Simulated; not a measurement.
# WCl (doublet): trial inputs and their diagnosis at distance W1–Cl2 = 4.197 Å

2 inputs are run for WCl (doublet) as typed; the log has to tell whether the result can be used and what must change.

Program: an electronic-structure code, Gaussian basis. Level of theory: the settings change from run to run. These are calculated values, not measurements.

49 further runs of the same task are left out: 17 for a known fault of the program, 1 for a mislabelled method, 24 that didn't finish, 7 set aside as unsound or not needed.

### 1 What is computed

The geometry derives from a PBE0/def2-TZVP stationary point (not a proven minimum). One bond is set to the value named and the two fragments are kept rigid. No spin-orbit coupling is included. Elements past krypton take def2 core potentials.

2 atoms, charge 0, spin multiplicity 2.

Atoms are counted from 1 here; the program's logs count them from 0.

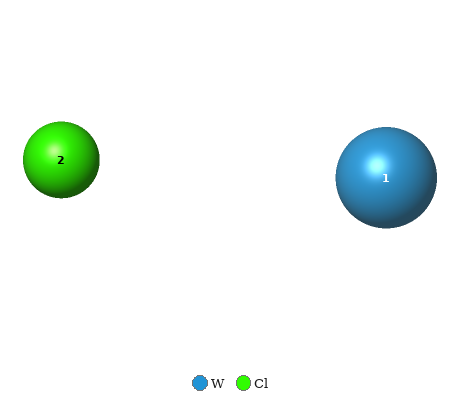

The structure; tungsten blue, chlorine green; atoms are numbered from 1 in the order of the file.

### 2 Try 1

File in.yaml:

```yaml
crystal:
  periodic: [false, false, false]
  atoms:
    - {symbol: W, position_ang: [0.000000, 0.000000, 0.000000]}
    - {symbol: Cl, position_ang: [0.000000, 0.000000, 4.197000]}
basis:
  gaussian: {orbitals: def2-SVP}
magnetization: {spin_polarized: false, initial_magnetization: 1}
correlation: {method: sc_nevpt2, electrons: valence, active_space: {window: {electrons: 3, orbitals: 3}, states: [{multiplicity: 2, irrep: T2g, weights: [1]}]}}
```

Started as:

```console
$ dft run in.yaml --threads 1 --pin off --events-out ev --progress --plain --max-ram 2393MiB
```

What it wrote:

```text
Functional definition: HF
  name "HF"
  cite "Fock, Z. Phys. 61, 126 (1930) doi:10.1007/BF01340294"
  parent pbe
  exchange = exact_x
  correlation = 0
812 factors; integrals over basis functions are off by at most 1.5e-7 eV
mean field evaluation 1: about -14294.1565 eV, gradient 2.9e1 eV
mean field evaluation 2: about -14294.1574 eV, gradient 2.9e1 eV
mean field evaluation 4: about -14296.8149 eV, gradient 1.5e1 eV
mean field evaluation 8: about -14298.2260 eV, gradient 1.7e1 eV
mean field evaluation 16: about -14299.8319 eV, gradient 1.2e-5 eV
mean field evaluation 32: about -14299.8336 eV, gradient 7.0e-2 eV
mean field evaluation 64: about -14299.8359 eV, gradient 5.3e-4 eV
mean field evaluation 96: about -14299.8509 eV, gradient 8.3e-4 eV
mean field evaluation 128: about -14299.7992 eV, gradient 1.2e0 eV
mean field evaluation 160: about -14299.8509 eV, gradient 5.7e-2 eV
mean field evaluation 192: about -14299.8489 eV, gradient 7.0e-1 eV
mean field evaluation 224: about -14298.4495 eV, gradient 8.8e-1 eV
mean field evaluation 256: about -14299.8484 eV, gradient 8.9e-1 eV
mean field evaluation 288: about -14299.8504 eV, gradient 2.3e-2 eV
mean field evaluation 320: about -14297.1275 eV, gradient 1.1e1 eV
mean field evaluation 352: about -14299.8509 eV, gradient 8.3e-3 eV
mean field evaluation 384: about -14299.8408 eV, gradient 2.0e-1 eV
mean field evaluation 416: about -14299.7397 eV, gradient 3.3e0 eV
mean field evaluation 448: about -14299.8240 eV, gradient 2.6e-1 eV
mean field evaluation 480: about -14295.5613 eV, gradient 1.6e1 eV
mean field -14299.85095649 eV, -525.5098298641 hartree, gradient 2.5e-6 eV, S^2 0.750000; 23 other end points of the search recorded, 0 dependent functions left out
reference -14299.85095649 eV, -525.5098298641 hartree; 16, 15 occupied and 34, 35 virtual orbitals, 812 factors
Error: the irrep T2g is not accepted for these orbitals, which take A1, B1, B2, A2, or 1 to 4
```

It took 9 s on 1 thread of Arm Neoverse V2, shared host.

Diagnosis: The run stopped with an error. The symmetry label isn't in the molecule's group. To mend it, name an irrep that the log lists.

### 3 Try 2

File in.yaml:

```yaml
crystal:
  periodic: [false, false, false]
  atoms:
    - {symbol: W, position_ang: [0.000000, 0.000000, 0.000000]}
    - {symbol: Cl, position_ang: [0.000000, 0.000000, 4.197000]}
basis:
  gaussian: {orbitals: def2-SVP, point_charges: [{charge: 1.00, position_ang: [3.215, 0.228, -0.279]}]}
correlation: {method: fic_mrcisd_q, electrons: outside_noble_gas, active_space: {window: {electrons: 3, orbitals: 3}}}
magnetization: {spin_polarized: true, initial_magnetization: 1}
```

Same command.

What it wrote:

```text
Error: invalid value for `correlation.active_space`: it starts from restricted Hartree–Fock orbitals; set hamiltonian.xc: hf without magnetization.spin_polarized
```

Wall time 0.03 s (1 thread of Arm Neoverse V2, shared host).

**Diagnosis.** The run was refused. An active space is asked on unrestricted orbitals. Fix: drop spin_polarized: true.

### 4 How the runs ended

| try | level | ended | cause | time |
| --- | --- | --- | --- | --- |
| 1 | NEVPT2(3,3)/def2-SVP | stopped by an error | the symmetry label isn't in the molecule's group | 9 s |
| 2 | MRCISD+Q(3,3)/def2-SVP | refused | an active space is asked on unrestricted orbitals | 0.03 s |

1 stopped by an error, 1 refused.
